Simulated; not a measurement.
# NbN: 7 runs along one coordinate

System: NbN (I4/mmm, 2 atoms in the cell).
Method: DFT PBEsol, scalar-relativistic, plane waves, PAW, PAW set soft_1, no spin polarisation.

The 7 runs differ only in the geometry, by an even scaling of the cell at fixed fractional positions. The structure derives from an entry of the Crystallography Open Database.

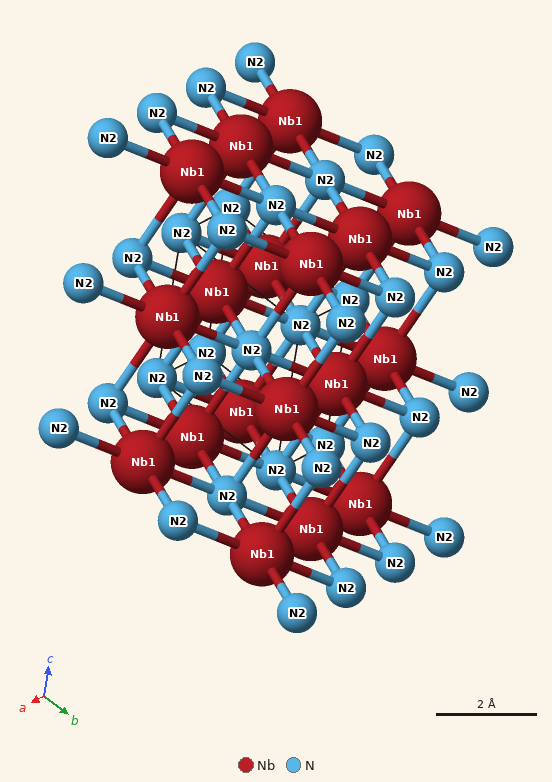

Figure 1. The structure of run 4 (ball-and-stick view of the reduced cell, repeated 3 × 2 × 2, seen slightly off an axis; atoms are numbered from 1 in the order of the input).

### Input of run 4
```yaml
crystal:
  lattice:
    - [0.0, 2.1707351516, 2.2295620742]
    - [2.1707351516, 0.0, 2.2295620742]
    - [2.1707351516, 2.1707351516, 0.0]
  atoms:
    - { symbol: Nb, position: [0.5, 0.5, 0.5] }
    - { symbol: "N", position: [0.0, 0.0, 0.0] }
basis:
  ecutwfc: 520.0
kpoints:
  mp_grid: { grid: [20, 20, 20] }
hamiltonian:
  xc: pbesol
  pseudopotentials: { kind: paw, paw: { folder: soft_1 } }
scf:
  occupations: { method: gaussian, width: 0.15 }
output:
  forces: true
  stress: true
  eigenvalues: true
```

Command:
```bash
dft run input.yaml --threads 1 --pin off --max-ram 2048MiB --backend cpu --events-out ev --progress --plain --runs-dir out
```

Lattice vectors (Å) and fractional positions of run 4:
```
   0.000000    2.170735    2.229562
   2.170735    0.000000    2.229562
   2.170735    2.170735    0.000000
Nb  0.500000  0.500000  0.500000
N   0.000000  0.000000  0.000000
```

Run 6 differs from it as follows:
```diff
-    - [0.0, 2.1707351516, 2.2295620742]
-    - [2.1707351516, 0.0, 2.2295620742]
-    - [2.1707351516, 2.1707351516, 0.0]
+    - [0.0, 2.2271186257, 2.2874735405]
+    - [2.2271186257, 0.0, 2.2874735405]
+    - [2.2271186257, 2.2271186257, 0.0]
```

### Results, with one run withheld

```tsv
run	volume per atom (Å³)	free energy per atom, from the lowest run given (meV)	pressure (GPa)
1	9.245	202.67	57.06
2	9.665	84.37	34.03
3	10.086	20.24	15.45
4	10.506	0.00	0.52
5	10.926	14.99	−11.52
6	11.346	?	?
7	11.767	124.75	−29.03
```

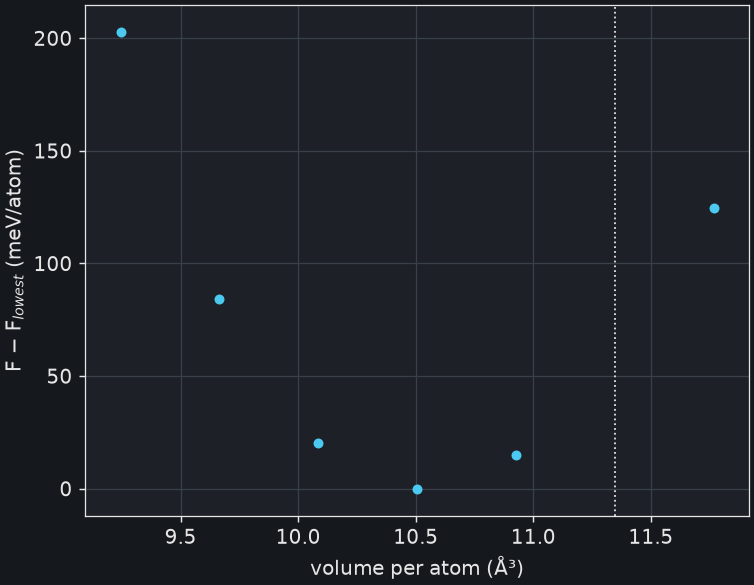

Figure 2. Free energy per atom of the runs given; the dotted line marks run 6.

What should run 6 give?

A cubic polynomial in V^(−2/3) (the Birch–Murnaghan form), fitted to the 6 runs given, misses them by at most 0.02 meV per atom. With x = V^(−2/3) − 0.21108 Å⁻², it reads F = 4.541 + 3215.6 x + 5.7001e+05 x² + 5.1192e+05 x³ (meV per atom). At run 6 it gives 58.30 meV per atom, and the run itself gives 58.36. The slope of the fit gives a pressure −dF/dV of −21.22 GPa there, and the run prints −21.22 GPa. The fit has its minimum at 10.523 Å³ per atom, where V d²F/dV² gives 332 GPa. Cell shape and fractional positions are held, so this is the stiffness under even scaling; the relaxed bulk modulus wasn't computed.

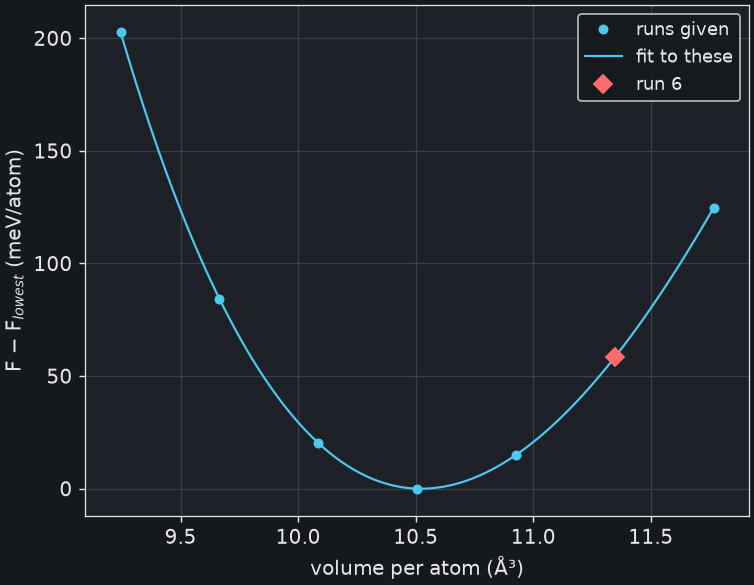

Figure 3. The fit and the withheld run.

### Output, shortened to warnings, some set-up lines, iterations and results (run 6)
```
Warning: [file] the record states the generating functional pbe (its physics header spells it `PBE`), which answers neither for hamiltonian.xc's functional nor for the pbesol family's — results may be inconsistent (PPs are generated against a specific XC)
Warning: [file] the record states the generating functional pbe (its physics header spells it `PBE`), which answers neither for hamiltonian.xc's functional nor for the pbesol family's — results may be inconsistent (PPs are generated against a specific XC)
Basis set: ecut = 520 eV, 609 PW (Γ), exchange–correlation on 48×48×48 points (8 copies of the dense FFT grid, shifted against one another)
Symmetry: 16 space group operations
k-points: 641 of 8000
Initial density: superposition of atomic densities (chi_scale 0.1, normalization cell, long waves kept (reshape's long-wave potential 0.00 eV rms))
[...]
SCF iter   1: F=—  HF=-4876.895834 eV  |F-HF|=—  |Δ(HF+E_count)|=         —  Δρ=9.48e-2  dr2=2.89e0  ethr=3.10e-3  ⟨swp⟩=5.0  Hψ=91360  notcnv=0  defer=70
SCF iter   2: F=—  HF=-4876.571108 eV  |F-HF|=—  |Δ(HF+E_count)|=   3.25e-1  Δρ=7.12e-2  dr2=1.65e0  ethr=3.10e-3  ⟨swp⟩=2.0  Hψ=19070  notcnv=0  defer=1398
SCF iter   3: F=—  HF=-4876.164071 eV  |F-HF|=—  |Δ(HF+E_count)|=   4.07e-1  Δρ=1.15e-2  dr2=4.28e-2  ethr=3.10e-3  ⟨swp⟩=2.4  Hψ=15376  notcnv=0  defer=1398
SCF iter   4: F=—  HF=-4876.154298 eV  |F-HF|=—  |Δ(HF+E_count)|=   9.77e-3  Δρ=1.03e-3  dr2=1.07e-4  ethr=2.38e-4  ⟨swp⟩=1.2  Hψ=15395  notcnv=0  defer=1770
SCF iter   5: F=—  HF=-4876.154372 eV  |F-HF|=—  |Δ(HF+E_count)|=   7.37e-5  Δρ=2.42e-4  dr2=1.61e-5  ethr=5.93e-7  ⟨swp⟩=2.0  Hψ=14385  notcnv=0  defer=1770
SCF iter   6: F=—  HF=-4876.154372 eV  |F-HF|=—  |Δ(HF+E_count)|=   1.20e-7  Δρ=3.03e-5  dr2=5.57e-8  ethr=5.56e-10  ⟨swp⟩=8.3  Hψ=61230  notcnv=0
SCF iter   7: F=-4876.154372 eV  HF=-4876.154372 eV  |F-HF|=1.73e-9  |Δ(HF+E_count)|=   4.76e-8  Δρ=3.89e-6  dr2=2.74e-9  ethr=3.10e-10  ⟨swp⟩=2.0  Hψ=32470  notcnv=0
SCF 1 converged in 7 iterations: F = -4876.154372 eV  dr2 = 2.74e-9
SCF converged after 7 iterations
Free energy (F): -4876.154372 eV
Harris-Foulkes:  -4876.154372 eV  (|F-HF|=1.73e-9)
Internal energy: -4876.142986 eV  (E = F + TS)
E sigma→0 (E₀):  -4876.148679 eV
Entropy (-TS):   -0.011386 eV (-5.693 meV/atom)
Fermi energy:    18.951216 eV
--- Per-component energies (eV) ---
  E_band       = -35.817937
  E_kinetic    = 498.619230
  E_local      = -710.932154  (includes V_loc(G=0)·N_el)
  E_nonlocal   = 130.070974
  E_hartree    = 229.396410
  E_xc         = -223.328896
  E_vxc        = -274.867222  (∫ρ·V_xc dr)
  E_paw        = -3148.552850  (= ΣΔE_a)
  E_vpaw       = -137.501675  (= ΣTr[D̂ρ^β])
  E_aug_tail   = -0.000016  (compensation charges beyond the density's cutoff)
  E_ewald      = -1651.632492
  E_core_change = 0.216808  (= ΣΔE_core)
  E_smearing   = -0.011386  (= −TS)
  E_closure    = 0.000000  (closes the sum)
  Σ components = -4876.154372   (vs F -4876.154372, Δ=0.00e0)
--- Forces (eV/Å), atoms counted from 1 ---
  atom   1  Nb     0.00000000     0.00000000    -0.00000000
  atom   2  N     -0.00000000     0.00000000     0.00000000
  max |Σ_I F_I| component: 2.37e-29 eV/Å
--- Stress (GPa, compression-positive) ---
      -18.081557       0.000000       0.000000
        0.000000     -18.081557       0.000000
        0.000000       0.000000     -27.491196
  P = ⅓ Tr σ = -21.2181 GPa (-212.181 kbar)
```

Warnings of the run: the PAW datasets were made with another functional.

Time and hardware: 7 timed runs behind this (PBEsol single point; inputs of 2 atoms) needed 28 to 35 s of wall time each (median 31 s), on one thread of Arm Neoverse N1. The hosts were shared, and the program was a development build.
